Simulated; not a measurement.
# The band structure of Ba₂NH

Ba₂NH (space group R3̄m, No. 166), with a = 4.026 Å and c = 20.493 Å. The plot shows bands computed with LDA (a plane-wave cutoff of 420 eV and 8 × 8 × 8 k-points). Dots are the computed points. Zero is the top of the valence band.

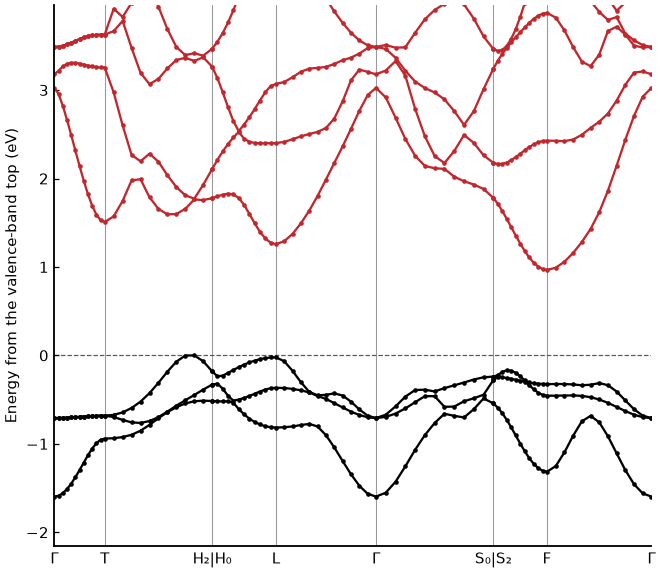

On the lines shown, the highest filled state is between H₂ and T (about 17 % of the way from H₂), the lowest empty one at F. That makes an indirect gap of 0.97 eV. Vertical transitions start at 1.28 eV, at L. The top valence bands (3 of them) reach down to −1.6 eV. Gaps from LDA tend to fall short of measured ones, often by a third or more. Spin–orbit coupling isn't included.

| point | highest filled (eV) | lowest empty (eV) | difference (eV) |
| --- | --- | --- | --- |
| Γ | −0.71 | 3.02 | 3.73 |
| T | −0.68 | 1.51 | 2.19 |
| H₂ | −0.18 | 1.78 | 1.96 |
| H₀ | −0.18 | 1.78 | 1.96 |
| L | −0.02 | 1.26 | 1.28 |
| S₀ | −0.24 | 1.78 | 2.02 |
| S₂ | −0.24 | 1.78 | 2.02 |
| F | −0.33 | 0.97 | 1.29 |

Measured cost: 16 s on 2 threads of Arm Neoverse V2, shared host (SCF, bands and DOS, LDA, Ba2HN, 4 atoms, k-mesh 8×8×8, cutoff 420 eV, dense mesh 14×14×14).
